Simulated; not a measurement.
## Geometry relaxation of CH5AlCl3N

- system: CH5AlCl3N
- method: RKS PBE0-D4/def2-SVP

The input holds or restrains some coordinates. Figures and captions count atoms from 1; the log counts them from 0 in places.

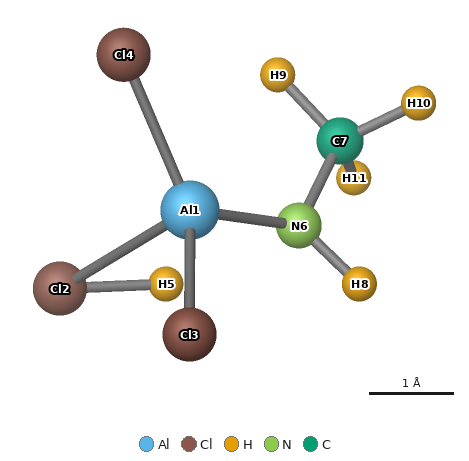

*The input geometry (ball-and-stick view, seen at a tilt; atoms are numbered from 1 in the order of the input). Sticks mark near contacts.*

Input
```yaml
crystal:
  periodic: [false, false, false]
  atoms:
    - {symbol: Al, position_ang: [-0.734200, -0.552500, -1.178500]}
    - {symbol: Cl, position_ang: [0.860300, 1.069400, -2.177900]}
    - {symbol: Cl, position_ang: [-0.390000, -2.197900, -2.329800]}
    - {symbol: Cl, position_ang: [-2.461600, 0.527300, -1.192600]}
    - {symbol: H, position_ang: [1.157800, 0.634400, -0.975700]}
    - {symbol: N, position_ang: [0.320700, -0.453500, 0.325300]}
    - {symbol: C, position_ang: [0.132400, 0.388400, 1.508200]}
    - {symbol: H, position_ang: [0.868800, -1.267100, 0.585700]}
    - {symbol: H, position_ang: [-0.520900, 1.219500, 1.247200]}
    - {symbol: H, position_ang: [-0.325000, -0.157800, 2.336800]}
    - {symbol: H, position_ang: [1.091800, 0.789700, 1.851300]}
basis:
  gaussian: {orbitals: def2-SVP}
hamiltonian: {xc: pbe0, dispersion: d4}
relax: {f_tol: 0.04, max_steps: 150, escape_saddle: false, constraints: [{distance: [0, 5]}, {distance: [1, 4]}, {distance: [0, 1]}, {distance: [4, 5]}]}
```

Launched with:
```bash
dft run in.yaml --threads 8 --pin off --events-out ev --progress --plain --max-ram 19148MiB
```

What the program printed
```
Functional definition: PBE0
  name "PBE0"
  cite "Adamo & Barone, J. Chem. Phys. 110, 6158 (1999) doi:10.1063/1.478522"
  cite "Perdew, Burke & Ernzerhof, Phys. Rev. Lett. 77, 3865 (1996) doi:10.1103/PhysRevLett.77.3865"
  parent pbe
  parameter a = 0.25
  parameter kappa = 0.804
  parameter beta = 0.06672455060314922
  exchange = (1 - a)*pbe_x(kappa = kappa, mu = beta*pi^2/3) + a*exact_x
  correlation = pbe_c(beta = beta)
1280 factors; integrals over basis functions are off by at most 3.3e-4 eV
mean field evaluation 1: about -46738.3888 eV, gradient 5.1e1 eV
mean field evaluation 2: about -46729.6384 eV, gradient 7.8e1 eV
mean field evaluation 4: about -46744.2871 eV, gradient 3.2e0 eV
mean field evaluation 8: about -46744.3362 eV, gradient 5.3e-2 eV
mean field -46744.33617730 eV, -1717.8226700667 hartree, gradient 3.4e-5 eV, S^2 0.000000; 0 other end points of the search recorded, 0 dependent functions left out
the calculation of the forces begins
reference -46744.33620657 eV, -1717.8226711424 hartree; 41, 41 occupied and 84, 84 virtual orbitals, 1280 factors
relax step   1: F+E_penalty+E_count = -46744.63454184 eV  Δ(F+E_penalty+E_count) = +0.000e0 eV  max|allowed force component| = 1.119e0 eV/Å  Δτ_max = 0.0000 Å  (26 SCF iters, accepted)
  distance Al 0 - N 5 held at 1.839573 Å   reaction = +7.5280e-1 eV/Å
  distance Cl 1 - H 4 held at 1.312637 Å   reaction = -1.2245e0 eV/Å
  distance Al 0 - Cl 1 held at 2.484309 Å   reaction = +9.1980e-2 eV/Å
  distance H 4 - N 5 held at 1.891260 Å   reaction = +1.8881e-1 eV/Å
these checks for a lower state are left out or cut short: starts, cluster_reference, orbital_swaps, neighbouring_geometries, increment
1280 factors; integrals over basis functions are off by at most 3.3e-4 eV
mean field evaluation 16: about -46744.2581 eV, gradient 7.8e0 eV
mean field -46744.43316495 eV, -1717.8262342970 hartree, gradient 1.3e-5 eV, S^2 0.000000; 0 other end points of the search recorded, 0 dependent functions left out
[... from here on the field's lines of each further geometry are left out, up to the last ...]
relax step   2: F+E_penalty+E_count = -46744.72562459 eV  Δ(F+E_penalty+E_count) = -9.108e-2 eV  max|allowed force component| = 4.259e-1 eV/Å  Δτ_max = 0.1614 Å  (29 SCF iters, accepted)
relax step   3: F+E_penalty+E_count = -46744.72884242 eV  Δ(F+E_penalty+E_count) = -3.218e-3 eV  max|allowed force component| = 2.900e-1 eV/Å  Δτ_max = 0.2001 Å  (29 SCF iters, accepted)
relax step   4: F+E_penalty+E_count = -46744.73847991 eV  Δ(F+E_penalty+E_count) = -9.637e-3 eV  max|allowed force component| = 3.178e-1 eV/Å  Δτ_max = 0.1344 Å  (28 SCF iters, accepted)
relax step   5: F+E_penalty+E_count = -46744.73980312 eV  Δ(F+E_penalty+E_count) = -1.323e-3 eV  max|allowed force component| = 3.250e-1 eV/Å  Δτ_max = 0.1900 Å  (28 SCF iters, accepted)
relax step   6: F+E_penalty+E_count = -46744.75098126 eV  Δ(F+E_penalty+E_count) = -1.118e-2 eV  max|allowed force component| = 1.146e-1 eV/Å  Δτ_max = 0.1999 Å  (28 SCF iters, accepted)
relax step   7: F+E_penalty+E_count = -46744.70296144 eV  Δ(F+E_penalty+E_count) = +4.802e-2 eV  max|allowed force component| = 5.981e-1 eV/Å  Δτ_max = 0.1744 Å  (27 SCF iters, rejected (line search))
relax step   8: F+E_penalty+E_count = -46744.76152535 eV  Δ(F+E_penalty+E_count) = -1.054e-2 eV  max|allowed force component| = 1.100e-1 eV/Å  Δτ_max = 0.0850 Å  (29 SCF iters, accepted)
relax step   9: F+E_penalty+E_count = -46744.76316475 eV  Δ(F+E_penalty+E_count) = -1.639e-3 eV  max|allowed force component| = 3.247e-2 eV/Å  Δτ_max = 0.0545 Å  (28 SCF iters, accepted)
relax step  10: F+E_penalty+E_count = -46744.76347391 eV  Δ(F+E_penalty+E_count) = -3.092e-4 eV  max|allowed force component| = 6.686e-2 eV/Å  Δτ_max = 0.0473 Å  (28 SCF iters, accepted)
the calculation of the forces begins
reference -46744.47096070 eV, -1717.8276232652 hartree; 41, 41 occupied and 84, 84 virtual orbitals, 1280 factors
relax step  11: F+E_penalty+E_count = -46744.76392029 eV  Δ(F+E_penalty+E_count) = -4.464e-4 eV  max|allowed force component| = 3.268e-2 eV/Å  Δτ_max = 0.0227 Å  (29 SCF iters, accepted)
  distance Al 0 - N 5 held at 1.839573 Å   reaction = +2.9056e-1 eV/Å
  distance Cl 1 - H 4 held at 1.312637 Å   reaction = -1.1554e0 eV/Å
  distance Al 0 - Cl 1 held at 2.484309 Å   reaction = -8.0910e-2 eV/Å
  distance H 4 - N 5 held at 1.891260 Å   reaction = +3.7114e-1 eV/Å
1280 factors; integrals over basis functions are off by at most 3.2e-4 eV
mean field evaluation 96: about -46744.4709 eV, gradient 3.3e-2 eV
```

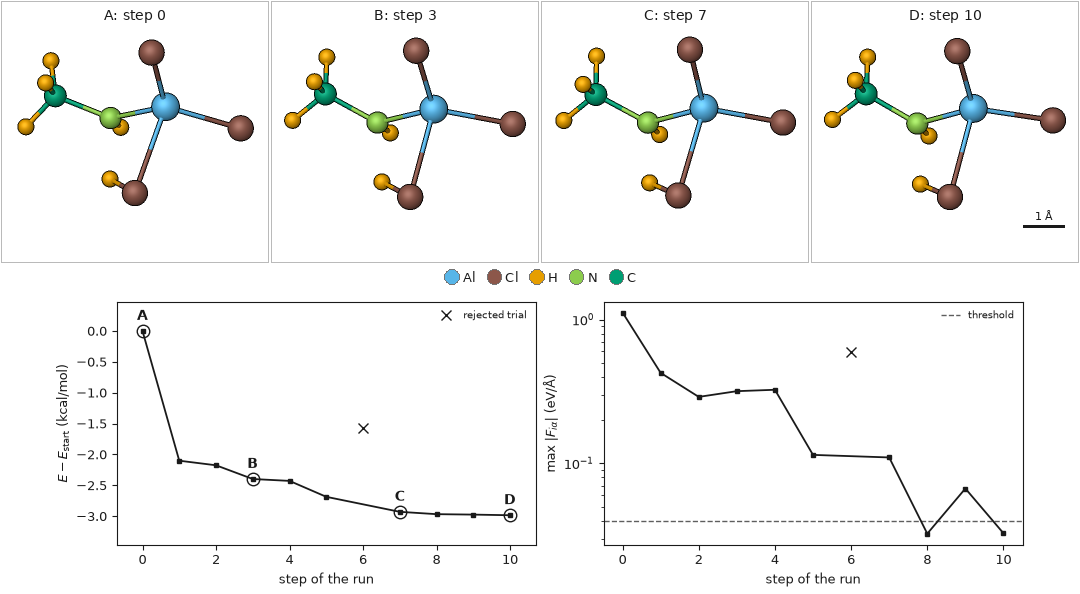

*Frames of the restrained relaxation (ball-and-stick view, seen at an oblique angle) above the curves, on which the letters mark them (the first geometry is step 0 here and step 1 in the log).*

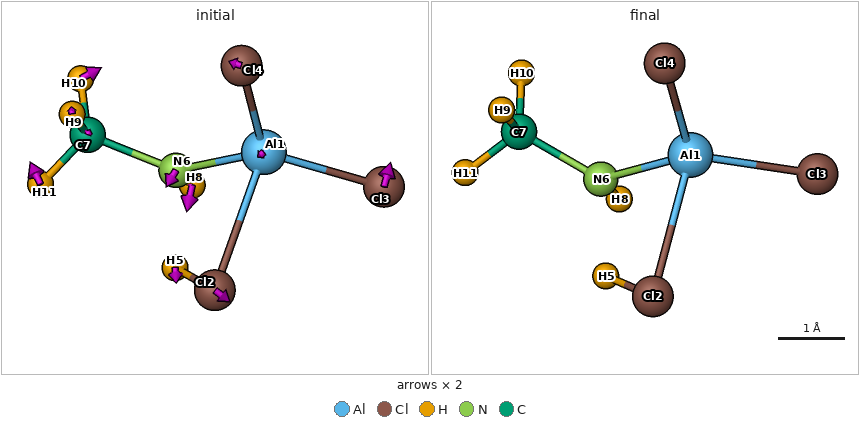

*Before (left) and after (right) the restrained relaxation, at one scale (ball-and-stick view, seen at an oblique angle). The pink arrows give the displacements, magnified 2 times.*

After 10 geometry steps the energy has fallen by 2.98 kcal/mol. Largest force component left free by the constraints: 1.1 eV/Å at the start, 0.033 eV/Å at the end. The line search rejected the trial step at point 6 (counted from 0) and went back. The largest move after the best rigid fit is that of H8, 0.23 Å. By element the largest moves are H 0.23 Å, Cl 0.21 Å, N 0.16 Å, Al 0.07 Å, C 0.05 Å. Among the contacts that change: Al1–Cl3 2.037 → 2.102 Å, C7–H10 1.093 → 1.104 Å, N6–C7 1.464 → 1.454 Å, C7–H11 1.095 → 1.104 Å. Among the angles that change: Al1–N6–C7 128.1° → 124.1°, Cl3–Al1–Cl4 124.6° → 120.9°, Al1–N6–H8 118.4° → 115.2°. (Atoms are counted from 1 in the order of the input.)

```
mean field -46744.47093142 eV, -1717.8276221892 hartree, gradient 9.1e-6 eV, S^2 0.000000; 1 other end points of the search recorded, 0 dependent functions left out
the calculation of the forces begins
reference -46744.47096070 eV, -1717.8276232652 hartree; 41, 41 occupied and 84, 84 virtual orbitals, 1280 factors
Total energy: -46744.76394957 eV, -1717.8383904075 hartree
Atom 0 at    -0.678462    -0.520121    -1.152072 Å, force     0.113395    -0.019490     0.243711 eV/Å
Atom 1 at     0.922231     0.993654    -2.300139 Å, force    -0.217837     0.307572    -1.131730 eV/Å
Atom 2 at    -0.548726    -2.308862    -2.248986 Å, force    -0.002213     0.015687     0.008661 eV/Å
Atom 3 at    -2.465202     0.584263    -1.095482 Å, force    -0.010736    -0.003361    -0.003394 eV/Å
Atom 4 at     1.245406     0.685190    -1.065868 Å, force     0.114769    -0.454676     1.361198 eV/Å
Atom 5 at     0.439746    -0.347552     0.298397 Å, force    -0.031687     0.161405    -0.516047 eV/Å
Atom 6 at     0.088921     0.359898     1.519319 Å, force     0.032210     0.029730     0.001990 eV/Å
Atom 7 at     1.037226    -1.150880     0.483599 Å, force     0.012891     0.003104     0.032681 eV/Å
Atom 8 at    -0.572864     1.208384     1.285824 Å, force     0.011780    -0.019727     0.003556 eV/Å
Atom 9 at    -0.448142    -0.272643     2.248260 Å, force    -0.004936    -0.009270     0.010817 eV/Å
Atom 10 at     0.979965     0.768570     2.027147 Å, force    -0.017637    -0.010975    -0.011443 eV/Å
Dipole moment:     0.558553     0.180042     0.418116 e Å
```

Trajectory as extended XYZ (Å, eV, eV/Å), 10 of the 11 frames kept, from step=1 to step=11
```
11
Properties=species:S:1:pos:R:3:forces:R:3 step=1 energy=-46744.63454
Al   -0.7342   -0.5525   -1.1785    1.0408   0.3044   1.1033
Cl    0.8603    1.0694   -2.1779   -0.0844   0.5270  -1.0715
Cl   -0.3900   -2.1979   -2.3298    0.0875  -1.0554  -0.6973
Cl   -2.4616    0.5273   -1.1926   -1.1187   0.5835  -0.0026
H     1.1578    0.6344   -0.9757    0.1423  -0.6231   1.2345
N     0.3207   -0.4535    0.3253    0.0338   0.4042  -0.1112
C     0.1324    0.3884    1.5082    0.0824  -0.3959  -0.7593
H     0.8688   -1.2671    0.5857    0.0729  -0.1805  -0.2522
H    -0.5209    1.2195    1.2472   -0.2273   0.3654   0.0711
H    -0.3250   -0.1578    2.3368   -0.2010  -0.1176   0.2975
H     1.0918    0.7897    1.8513    0.1717   0.1880   0.1876
11
Properties=species:S:1:pos:R:3:forces:R:3 step=2 energy=-46744.72562
Al   -0.7156   -0.5226   -1.1745    0.0494  -0.0419   0.3447
Cl    0.8868    1.0991   -2.1614   -0.1993   0.4488  -1.1480
Cl   -0.4522   -2.2633   -2.3393   -0.0416   0.1496   0.0836
Cl   -2.5424    0.5321   -1.1624    0.1283  -0.0894   0.0001
H     1.2775    0.5453   -1.0373    0.0430  -0.4586   1.3167
N     0.3608   -0.4104    0.3130    0.1607   0.0908  -0.1555
C     0.1147    0.3900    1.5142    0.1240  -0.1387  -0.4259
H     0.9341   -1.2232    0.5395   -0.1296  -0.0081  -0.1077
H    -0.5589    1.2232    1.2762   -0.0615   0.0751   0.0024
H    -0.3558   -0.1897    2.3238   -0.0611  -0.0486   0.0466
H     1.0512    0.8194    1.9081   -0.0121   0.0210   0.0431
11
Properties=species:S:1:pos:R:3:forces:R:3 step=3 energy=-46744.72884
Al   -0.7064   -0.5188   -1.1693    0.0820  -0.2348   0.1751
Cl    0.9496    0.9926   -2.2395   -0.2331   0.4368  -1.0701
Cl   -0.4714   -2.2645   -2.3389   -0.0777   0.1373   0.1256
Cl   -2.5417    0.5285   -1.1473    0.2334  -0.0701   0.0035
H     1.1934    0.7174   -0.9794    0.1577  -0.6305   1.2157
N     0.3865   -0.4106    0.3064   -0.0490   0.3064   0.0523
C     0.1212    0.3790    1.5131    0.0644  -0.1322  -0.2900
H     0.9286   -1.2475    0.5404   -0.0921   0.2226  -0.2157
H    -0.5407    1.2241    1.2709   -0.0135  -0.0002   0.0115
H    -0.3732   -0.1991    2.3135   -0.0148  -0.0174  -0.0303
H     1.0542    0.7989    1.9300   -0.0574  -0.0180   0.0225
11
Properties=species:S:1:pos:R:3:forces:R:3 step=4 energy=-46744.73848
Al   -0.6624   -0.5280   -1.1622   -0.1592   0.1129   0.3517
Cl    0.9121    1.0068   -2.3185   -0.2449   0.3034  -1.0670
Cl   -0.4661   -2.2955   -2.2816   -0.0489   0.0118   0.0246
Cl   -2.4562    0.5852   -1.0604    0.1180  -0.1318  -0.0811
H     1.1802    0.6663   -1.0795    0.2946  -0.4428   1.4652
N     0.4232   -0.3645    0.3138   -0.2848   0.4713  -0.6892
C     0.0928    0.3774    1.5295    0.1596  -0.2307  -0.3075
H     0.9677   -1.1971    0.5014    0.2573  -0.1381   0.1562
H    -0.5436    1.2404    1.2761    0.0154  -0.0742   0.0713
H    -0.4504   -0.2487    2.2575   -0.0667   0.0859   0.0597
H     1.0030    0.7575    2.0240   -0.0404   0.0323   0.0162
11
Properties=species:S:1:pos:R:3:forces:R:3 step=5 energy=-46744.73980
Al   -0.7033   -0.5278   -1.1662    0.0600   0.0282   0.3367
Cl    0.8703    1.1135   -2.1669   -0.2107   0.4215  -1.1374
Cl   -0.4803   -2.2802   -2.3081    0.0054   0.0528   0.0045
Cl   -2.5286    0.5229   -1.1569    0.0662  -0.0500   0.0221
H     1.2780    0.5921   -1.0334    0.0651  -0.5057   1.2981
N     0.3921   -0.4061    0.3066    0.0983   0.0668  -0.1860
C     0.1174    0.3854    1.5057    0.0841  -0.1303  -0.3250
H     0.9388   -1.2372    0.5364   -0.0988   0.0697  -0.0809
H    -0.5352    1.2317    1.2509   -0.0382   0.0553   0.0133
H    -0.3932   -0.1925    2.2941   -0.0345  -0.0218   0.0169
H     1.0441    0.7982    1.9379    0.0030   0.0135   0.0377
11
Properties=species:S:1:pos:R:3:forces:R:3 step=7 energy=-46744.70296 accepted=F
Al   -0.6833   -0.4962   -1.1564    0.2274  -0.1962   0.2382
Cl    0.9067    1.0443   -2.2836   -0.2651   0.3200  -1.0570
Cl   -0.4830   -2.2945   -2.2222   -0.0473  -0.0298  -0.0976
Cl   -2.4908    0.5582   -1.0946   -0.0901   0.0666  -0.0132
H     1.2446    0.6903   -1.0656    0.1777  -0.4882   1.3475
N     0.4466   -0.3610    0.2890   -0.5465  -0.0840  -0.1591
C     0.0831    0.3359    1.5162    0.3408   0.5981  -0.2582
H     0.9764   -1.2026    0.4961    0.1468  -0.0965  -0.0839
H    -0.5355    1.2046    1.2461   -0.0476   0.0643   0.1307
H    -0.4701   -0.2063    2.3111    0.0797  -0.3231  -0.4182
H     1.0053    0.7271    1.9639    0.0242   0.1689   0.3710
11
Properties=species:S:1:pos:R:3:forces:R:3 step=8 energy=-46744.76153
Al   -0.6886   -0.5317   -1.1581    0.0951  -0.0101   0.2782
Cl    0.8917    1.0290   -2.2710   -0.2287   0.3446  -1.1178
Cl   -0.4992   -2.3065   -2.2672   -0.0038   0.0011  -0.0026
Cl   -2.5045    0.5267   -1.1200    0.0187  -0.0068   0.0057
H     1.2183    0.6971   -1.0437    0.1327  -0.5121   1.3339
N     0.4192   -0.3658    0.3011   -0.0386   0.2013  -0.4465
C     0.1047    0.3683    1.5178    0.1100   0.0606  -0.0920
H     1.0036   -1.1770    0.4930    0.0100  -0.0078   0.0081
H    -0.4768    1.2706    1.2727   -0.0018  -0.0163   0.0132
H    -0.4922   -0.2106    2.2426   -0.0323  -0.0582   0.0196
H     1.0240    0.6997    2.0327   -0.0612   0.0036   0.0002
11
Properties=species:S:1:pos:R:3:forces:R:3 step=9 energy=-46744.76316
Al   -0.6878   -0.5238   -1.1506    0.1304  -0.0350   0.2312
Cl    0.9035    1.0147   -2.2789   -0.2243   0.3433  -1.1156
Cl   -0.5176   -2.2996   -2.2620   -0.0086  -0.0033   0.0042
Cl   -2.4929    0.5511   -1.1154    0.0073  -0.0002   0.0173
H     1.2327    0.6876   -1.0510    0.1287  -0.4956   1.3329
N     0.4297   -0.3622    0.3017   -0.0380   0.1959  -0.5054
C     0.1016    0.3664    1.5157   -0.0183  -0.0320   0.0309
H     1.0123   -1.1744    0.4949    0.0121  -0.0006   0.0077
H    -0.5221    1.2404    1.2745   -0.0104  -0.0013   0.0020
H    -0.4652   -0.2403    2.2463    0.0151   0.0261  -0.0125
H     1.0059    0.7401    2.0248    0.0059   0.0028   0.0073
11
Properties=species:S:1:pos:R:3:forces:R:3 step=10 energy=-46744.76347
Al   -0.6756   -0.5158   -1.1534    0.1021  -0.0610   0.2504
Cl    0.9281    0.9885   -2.3097   -0.2364   0.3026  -1.1283
Cl   -0.5466   -2.3105   -2.2405    0.0005   0.0141  -0.0016
Cl   -2.4711    0.5734   -1.0890   -0.0008   0.0134  -0.0110
H     1.2341    0.6986   -1.0666    0.1400  -0.4660   1.3800
N     0.4421   -0.3447    0.2976   -0.0372   0.2132  -0.5659
C     0.0901    0.3599    1.5188   -0.0050  -0.0122   0.0669
H     1.0384   -1.1493    0.4796    0.0249   0.0018   0.0388
H    -0.5550    1.2212    1.2853    0.0067  -0.0266   0.0026
H    -0.4657   -0.2717    2.2370    0.0195   0.0356  -0.0117
H     0.9812    0.7504    2.0407   -0.0143  -0.0150  -0.0201
11
Properties=species:S:1:pos:R:3:forces:R:3 step=11 energy=-46744.76392
Al   -0.6785   -0.5201   -1.1521    0.1134  -0.0195   0.2437
Cl    0.9222    0.9937   -2.3001   -0.2178   0.3076  -1.1317
Cl   -0.5487   -2.3089   -2.2490   -0.0022   0.0157   0.0087
Cl   -2.4652    0.5843   -1.0955   -0.0107  -0.0034  -0.0034
H     1.2454    0.6852   -1.0659    0.1148  -0.4547   1.3612
N     0.4397   -0.3476    0.2984   -0.0317   0.1614  -0.5160
C     0.0889    0.3599    1.5193    0.0322   0.0297   0.0020
H     1.0372   -1.1509    0.4836    0.0129   0.0031   0.0327
H    -0.5729    1.2084    1.2858    0.0118  -0.0197   0.0036
H    -0.4481   -0.2726    2.2483   -0.0049  -0.0093   0.0108
H     0.9800    0.7686    2.0271   -0.0176  -0.0110  -0.0114
```

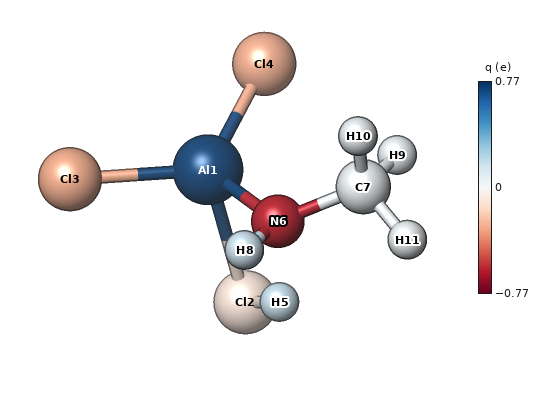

*Mulliken charges, as the colour of each atom (ball-and-stick view, seen at a tilt; atoms are numbered from 1 in the order of the input).*

By element: Al +0.73, Cl −0.30 to −0.10, H +0.04 to +0.19, N −0.59 and C +0.05 e.

Key numbers

| quantity | value |
| --- | --- |
| outcome | converged under the restraints of the input |
| total energy | −46744.7639 eV |
| mean-field energy | −46744.4710 eV |
| dispersion energy | −0.2930 eV |
| SCF solution under orbital rotations | stable |
| largest force (length of the vector) at the end, held atoms and coordinates included | 1.440 eV/Å |
| dipole moment | 3.46 D |
| hardware | 8 threads of Arm Neoverse V1, 23 GiB of memory available, shared host |
| wall time | 20 s (CPU time 2.2 min) |
| peak memory | 0.36 GiB |
